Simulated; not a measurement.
Run report: C₃H₂F, single-point calculation

- system: C₃H₂F, multiplicity 2
- method: UKS r2SCAN-D4/def2-TZVPP

The geometry comes from this level: PBE0-D4/def2-TZVP.

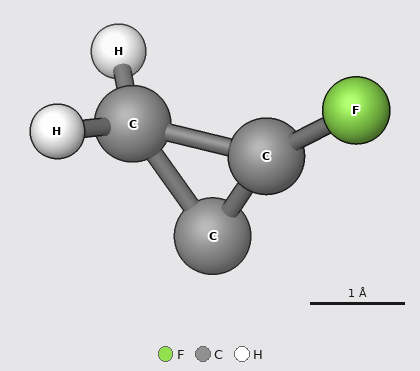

Figure 1. The structure (ball-and-stick view, seen at a tilt).

## Key numbers

```csv
quantity,value
outcome,converged
total energy,−5854.3257 eV
mean-field energy,−5854.3070 eV
dispersion energy,−0.0187 eV
⟨S²⟩,0.763
SCF solution under orbital rotations,stable
hardware,"2 threads of Arm Neoverse V2, 23 GiB of memory available, shared host"
wall time,5.5 s (CPU time 10 s)
peak memory,0.28 GiB
```

## Input file
```yaml
crystal:
  periodic: [false, false, false]
  atoms:
    - {symbol: F, position_ang: [0.980505, -1.694434, 0.509868]}
    - {symbol: C, position_ang: [0.083069, -0.864555, 0.086890]}
    - {symbol: C, position_ang: [-1.039935, -0.512469, -0.400769]}
    - {symbol: C, position_ang: [-0.122666, 0.647983, -0.090215]}
    - {symbol: H, position_ang: [0.400778, 1.160469, -0.898817]}
    - {symbol: H, position_ang: [-0.301751, 1.263007, 0.793045]}
basis:
  gaussian: {orbitals: def2-TZVPP}
magnetization: {spin_polarized: true, initial_magnetization: 1}
hamiltonian: {xc: r2scan, dispersion: d4}
```

Launch command:
```bash
dft run in.yaml --threads 2 --pin off --events-out ev --progress --plain --max-ram 4352MiB
```

## The program's output
```
Functional definition: r2SCAN
  name "r2SCAN"
  cite "Furness, Kaplan, Ning, Perdew & Sun, J. Phys. Chem. Lett. 11, 8208 (2020) doi:10.1021/acs.jpclett.0c02405"
  cite "Furness, Kaplan, Ning, Perdew & Sun, J. Phys. Chem. Lett. 11, 9248 (2020) doi:10.1021/acs.jpclett.0c03077"
  parent r2scan
  parameter k0 = 0.174
  parameter k1 = 0.065
  parameter a1 = 4.9479
  exchange = r2scan_x(k0 = k0, k1 = k1, a1 = a1)
  correlation = r2scan_c
814 factors; their error is unknown
mean field evaluation 1: about -5848.1509 eV, gradient 3.6e1 eV
mean field evaluation 2: about -5842.3679 eV, gradient 4.9e1 eV
mean field evaluation 4: about -5854.1410 eV, gradient 6.2e0 eV
mean field evaluation 8: about -5854.3221 eV, gradient 1.2e-1 eV
mean field evaluation 16: about -5854.3070 eV, gradient 2.6e-3 eV
mean field -5854.30701704 eV, -215.1418146844 hartree, gradient 2.4e-5 eV, S^2 0.763098; 0 other end points of the search recorded, 0 dependent functions left out
reference -5854.30702711 eV, -215.1418150545 hartree; 15, 14 occupied and 137, 138 virtual orbitals, 814 factors
Total energy: -5854.32568312 eV, -215.1425006500 hartree
```
